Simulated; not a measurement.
Single-point calculation of Be₃S₃

System: Be₃S₃.
Method: RKS PBE0-D4/def2-SVP.

The geometry comes from this level: r2SCAN-D4/def2-SVP.

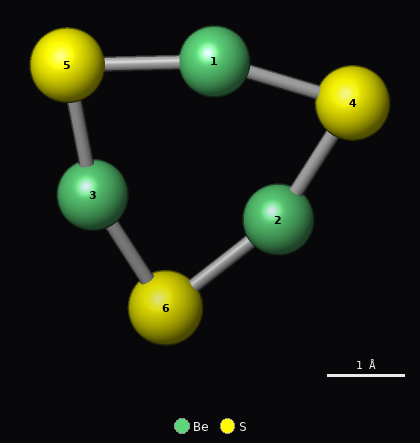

*The structure (ball-and-stick view, seen at a tilt; atoms are numbered from 1 in the order of the input). Sticks mark near contacts.*

Bond lengths as drawn: Be–S 1.92 Å.

## The input
```yaml
crystal:
  periodic: [false, false, false]
  atoms:
    - {symbol: Be, position_ang: [1.415369, 0.015797, -0.107934]}
    - {symbol: Be, position_ang: [-0.692633, -1.237113, 0.071338]}
    - {symbol: Be, position_ang: [-0.722753, 1.221304, 0.036582]}
    - {symbol: S, position_ang: [1.109814, -1.875341, -0.056405]}
    - {symbol: S, position_ang: [1.063605, 1.899623, -0.109425]}
    - {symbol: S, position_ang: [-2.173392, -0.024269, 0.165845]}
basis:
  gaussian: {orbitals: def2-SVP, initial_orbitals: start.molden}
hamiltonian: {xc: pbe0, dispersion: d4}
output: {orbitals: {seedname: orbitals}}
```

Hardware: 4 threads of Arm Neoverse V2, 23 GiB of memory available, shared host.

Command:
```bash
dft run in.yaml --threads 4 --pin off --events-out ev --progress --plain --max-ram 3916MiB
```

## Log
```
Functional definition: PBE0
  name "PBE0"
  cite "Adamo & Barone, J. Chem. Phys. 110, 6158 (1999) doi:10.1063/1.478522"
  cite "Perdew, Burke & Ernzerhof, Phys. Rev. Lett. 77, 3865 (1996) doi:10.1103/PhysRevLett.77.3865"
  parent pbe
  parameter a = 0.25
  parameter kappa = 0.804
  parameter beta = 0.06672455060314922
  exchange = (1 - a)*pbe_x(kappa = kappa, mu = beta*pi^2/3) + a*exact_x
  correlation = pbe_c(beta = beta)
858 factors; integrals over basis functions are off by at most 2.7e-4 eV
mean field evaluation 1: about -33650.3076 eV, gradient 8.6e1 eV
mean field evaluation 2: about -33674.4853 eV, gradient 3.8e1 eV
mean field evaluation 4: about -33692.0370 eV, gradient 2.8e0 eV
mean field evaluation 8: about -33692.3173 eV, gradient 3.9e-3 eV
mean field evaluation 16: about -33692.3146 eV, gradient 7.6e-1 eV
mean field -33692.31728957 eV, -1238.1698229187 hartree, gradient 4.0e-5 eV, S^2 0.000000; 1 other end points of the search recorded, 0 dependent functions left out
reference -33692.31732333 eV, -1238.1698241594 hartree; 30, 30 occupied and 51, 51 virtual orbitals, 858 factors
Total energy: -33692.53062640 eV, -1238.1776629027 hartree
```

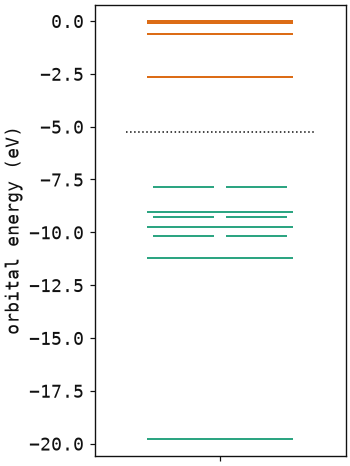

*Orbital energies near the frontier; the dotted line parts filled from empty levels, and levels within 0.02 eV of each other stand side by side.*

Highest filled −7.83 eV, lowest empty −2.64 eV, 5.19 eV apart.

## Key numbers

| quantity | value |
| --- | --- |
| outcome | converged |
| total energy | −33692.5306 eV |
| mean-field energy | −33692.3173 eV |
| dispersion energy | −0.2133 eV |
| SCF solution under orbital rotations | stable |
| HOMO | −7.83 eV |
| LUMO | −2.64 eV |
| wall time | 1.2 s (CPU time 4.4 s) |
| peak memory | 0.15 GiB |
